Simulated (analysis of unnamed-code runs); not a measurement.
# V_O in ZrO₂: formation energy and charge states

An O vacancy (V_O) in ZrO₂ (Pca2₁), in a supercell of 96 atoms. The total energies were computed with PBEsol in Quantum ESPRESSO. Zero on the horizontal axis is the valence edge.

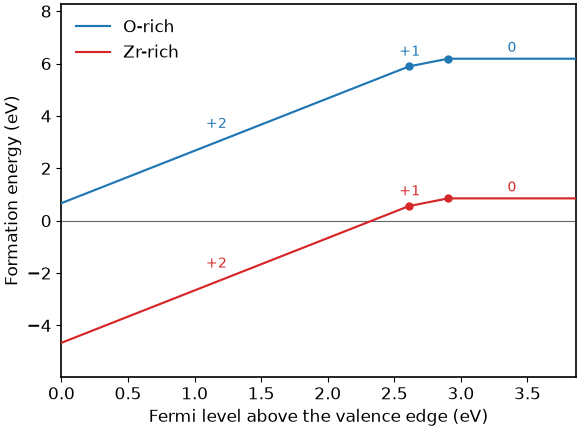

As the Fermi level rises through the gap, the lowest state goes +2 → +1 → 0. The transition levels are ε(+2/+1) = 2.61 eV and ε(+1/0) = 2.90 eV, counted from the valence edge. Going from O-rich to Zr-rich conditions lowers all formation energies by 5.33 eV and leaves the transition levels where they are. Under Zr-rich conditions the energy falls below zero for some positions of the Fermi level, where the crystal would take up the defect by itself. Each limit is set by that element alone; where another compound of these elements is stable, the true range is narrower. Charge states from +2 to 0 were run. Charged states carry corrections for the periodic images and the potential's zero, of up to 0.11 eV. The gap of 3.86 eV is that of PBEsol, which is as a rule too small; with a hybrid functional levels can move by an eV or more too. The host's structure is taken as given; whether ZrO₂ has it at room conditions isn't tested.

Measured cost of this study's runs, whether or not they are used above (Quantum ESPRESSO's pw.x and pp.x, relaxation of atoms and post-processing, Zr32O63, 95 atoms, cutoff 367.4 eV), all on 4 MPI ranks of Arm Neoverse V1, shared host:

| level | charge | wall time |
| --- | --- | --- |
| PBEsol | +2 | 16 min |
| PBEsol | 0 | 17 min |
| PBEsol, spin-polarised | +1 | 17 min |
